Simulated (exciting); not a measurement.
# X-ray absorption near the Cl K edge of KCl from the Bethe–Salpeter equation

Sylvite (KCl) (space group Fm3̄m, No. 225), a = 6.293 Å. The absorbing Cl atom has six K at 3.15 Å as nearest neighbours. The all-electron program exciting solved the Bethe–Salpeter equation for the Cl K edge on PBEsol bands, with 28 empty bands on 4 × 4 × 4 k-points and a Lorentzian half width of 0.45 eV. The curves differ in how much of the interaction between the excited electron and the core hole they keep.

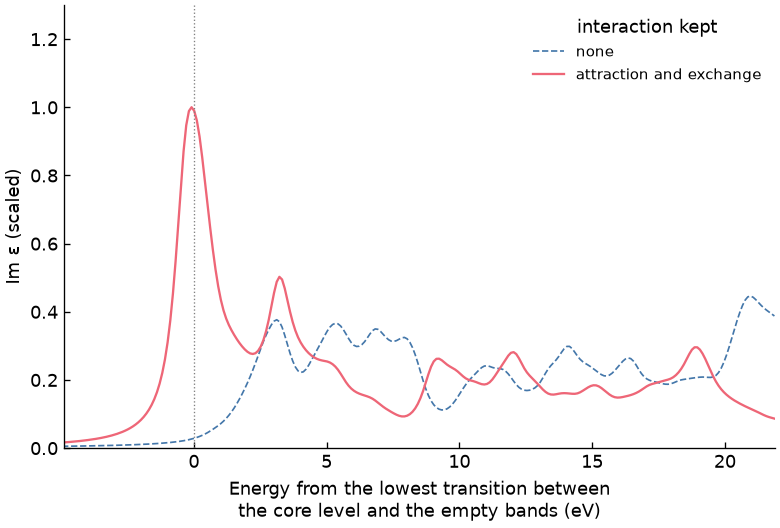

In the range drawn the curve without any interaction is highest at 21.0 eV, the one with the full interaction at −0.1 eV. Of the absorption drawn, the part below 3 eV rises from 9 to 39 %: the attraction between the electron and the hole moves weight down. The first bright line lies 0.6 eV below the plot's zero: there the electron is bound to the core hole, though the broadening merges the line with its neighbours. On 64 k-points such energies aren't converged. Leaving out the exchange part of the interaction changes the curve by at most 1 % of its height. Fine structure above the first lines is partly a ripple of the mesh. Absolute edge energies aren't given, since Kohn–Sham levels miss them by far.

Unless a measurement is named, the values are calculated.

Wall times in the study that this comes from, which may hold more runs than are used here (exciting, PBEsol, LAPW, KCl, 2 atoms, k-mesh 4×4×4), on shared hosts:

| run | empty bands | hardware | wall time |
| --- | --- | --- | --- |
| SCF | – | 4 MPI ranks of Arm Neoverse V2 | 10 s |
| core-level BSE | 28 | 4 MPI ranks of Arm Neoverse V2 | 8 min |
| independent-particle core spectrum, from stored matrix elements | 28 | 4 threads of Arm Neoverse V2 | 1.5 s |
| core-level BSE without exchange, from stored matrix elements | 28 | 4 threads of Arm Neoverse V2 | 18 s |

Each time is that of one step. Some steps read the files of earlier runs, which need not all be listed here.
